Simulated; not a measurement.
# Sr³⁺ in [Ar] 3d10 4s2 4p5: an all-electron calculation

What are the levels of the strontium ion Sr3+, how large are its shells, and how does its energy divide?

The numbers are computed with a radial shooting solver on a logarithmic mesh, Libxc functionals (Dirac Kohn-Sham, PBE, spin-unpolarised, spherical densities, finite nucleus; open shells are shared between the two j in proportion to 2j + 1), except any that are marked as measured or tabulated.

## (1) The atom as given

| Property | Result |
| --- | --- |
| element | strontium (Z = 38) |
| charge | +3 |
| electrons | 35 |
| configuration | [Ar] 3d10 4s2 4p5 |
| nuclear rms radius | 4.224 fm |

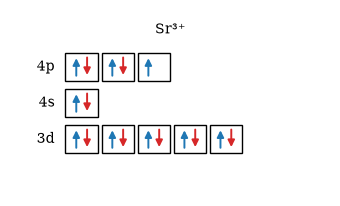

Occupation of the outer shells (arrows by Hund's rule).

In the logs a row gives level, spin channel, occupation and eigenvalue; Etot, Ekin, Encl (electron-nucleus), Eh (Hartree) and Exc are energies, all in hartree; err is the last residual, it the number of iterations.

## (2) Self-consistent calculation

The run's settings:

```text
Z 38
configuration [Ar] 3d10 4s2 4p5 5s0 4d0 5p0 4f0
relativity Dirac
functional pbe,pbe
spin unpolarised
j_filling average
nucleus finite rms 4.224 fm
c 137.035999084
```

Output:

```text
1s1/2   1   2.0000        -586.57581936
2s1/2   1   2.0000         -80.38411563
2p1/2   1   2.0000         -73.25621573
2p3/2   1   4.0000         -70.74197862
3s1/2   1   2.0000         -13.37255638
3p1/2   1   2.0000         -10.78338407
3p3/2   1   4.0000         -10.39758209
3d3/2   1   4.0000          -5.85369901
3d5/2   1   6.0000          -5.78628392
4s1/2   1   2.0000          -2.53601992
4p1/2   1   1.6667          -1.87546250
4p3/2   1   3.3333          -1.82811849
5s1/2   1   0.0000          -0.80713530
4d3/2   1   0.0000          -0.90594885
4d5/2   1   0.0000          -0.90142728
5p1/2   1   0.0000          -0.63710170
5p3/2   1   0.0000          -0.62765964
4f5/2   1   0.0000          -0.34847715
4f7/2   1   0.0000          -0.34845069
Etot -3177.554788137498
Ekin 3273.200648639444
Encl -7629.856465568433
Eh 1283.342763737456
Exc -104.24173494596457
err 1.8129331543144364e-09
it 15
```

## (3) Orbitals and density

Radial moments (bohr):

| level | occupation | energy (eV) | <r> | outermost maximum (interpolated) | 90 % within | nodes |
| --- | --- | --- | --- | --- | --- | --- |
| 1s1/2 | 2 | -15961.5 | 0.03916 | 0.0255 | 0.0701 | 0 |
| 2s1/2 | 2 | -2187.4 | 0.1722 | 0.145 | 0.267 | 1 |
| 2p1/2 | 2 | -1993.4 | 0.1475 | 0.114 | 0.241 | 0 |
| 2p3/2 | 4 | -1925.0 | 0.1516 | 0.117 | 0.247 | 0 |
| 3s1/2 | 2 | -363.89 | 0.4917 | 0.436 | 0.729 | 2 |
| 3p1/2 | 2 | -293.43 | 0.4911 | 0.425 | 0.746 | 1 |
| 3p3/2 | 4 | -282.93 | 0.5015 | 0.434 | 0.762 | 1 |
| 3d3/2 | 4 | -159.29 | 0.4953 | 0.375 | 0.803 | 0 |
| 3d5/2 | 6 | -157.45 | 0.4990 | 0.378 | 0.808 | 0 |
| 4s1/2 | 2 | -69.009 | 1.325 | 1.18 | 1.93 | 3 |
| 4p1/2 | 1.66667 | -51.034 | 1.474 | 1.28 | 2.18 | 2 |
| 4p3/2 | 3.33333 | -49.746 | 1.501 | 1.31 | 2.22 | 2 |
| 4d3/2 | 0 | -24.652 | 2.074 | 1.71 | 3.18 | 1 |
| 4d5/2 | 0 | -24.529 | 2.085 | 1.72 | 3.19 | 1 |
| 5s1/2 | 0 | -21.963 | 3.126 | 2.92 | 4.44 | 4 |

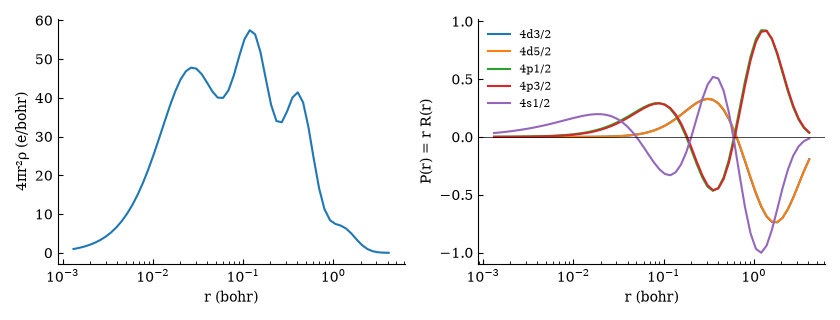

Radial density (left) and radial functions of outer levels (right).

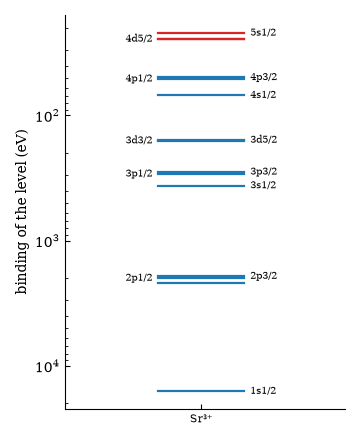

Level scheme on a logarithmic scale; filled levels blue, empty ones red.

Slater integrals of the outer shells (eV):

| integral | shells | value |
| --- | --- | --- |
| F0 | 4p3/2, 4p3/2 | 16.322 |
| F2 | 4p3/2, 4p3/2 | 8.636 |
| F0 | 4p3/2, 4p1/2 | 16.472 |
| F2 | 4p3/2, 4p1/2 | 8.710 |
| G0 | 4p3/2, 4p1/2 | 16.447 |
| G2 | 4p3/2, 4p1/2 | 8.704 |
| F0 | 4p3/2, 4s1/2 | 17.283 |
| G1 | 4p3/2, 4s1/2 | 11.659 |
| F0 | 4p3/2, 3d5/2 | 21.123 |
| F2 | 4p3/2, 3d5/2 | 4.698 |

X-ray form factor f at sin θ/λ (1/Å): 0.05: 34.60, 0.15: 31.79, 0.25: 27.81, 0.4: 22.55, 0.6: 17.68, 1: 10.81, 1.5: 6.78.

## (4) Summary of results

```
                        quantity                   value
                    total energy     -3177.55479 hartree
exchange-correlation share of it                  3.28 %
                            −T/E                  1.0301
          highest occupied level       4p3/2, -49.746 eV
    most extended occupied level  4p3/2, <r> = 1.50 bohr
 radius at density 0.001 e/bohr³               3.16 bohr
    maxima of the radial density                       3
         ionisation energy, NIST   56.280 (semi-emp.) eV
```

4 principal shells are occupied and 3 maxima appear in the radial density; where shells overlap, one shows as a shoulder or not at all. −T/E is 1.030: with relativity the kinetic term as defined here no longer equals −E. Minus the highest eigenvalue, 49.746 eV, is 88 % of the tabulated ionisation energy (56.280 eV); the potential of a semilocal functional falls off too fast, so its top eigenvalue is too shallow. Spin polarisation and multiplet splitting are left out. Sharing an open shell by 2j + 1 raises it above the true ground level by a part of the spin-orbit splitting, which enters the differences from NIST.

The run behind this took 0.08 s of wall time on one thread (processor not recorded).
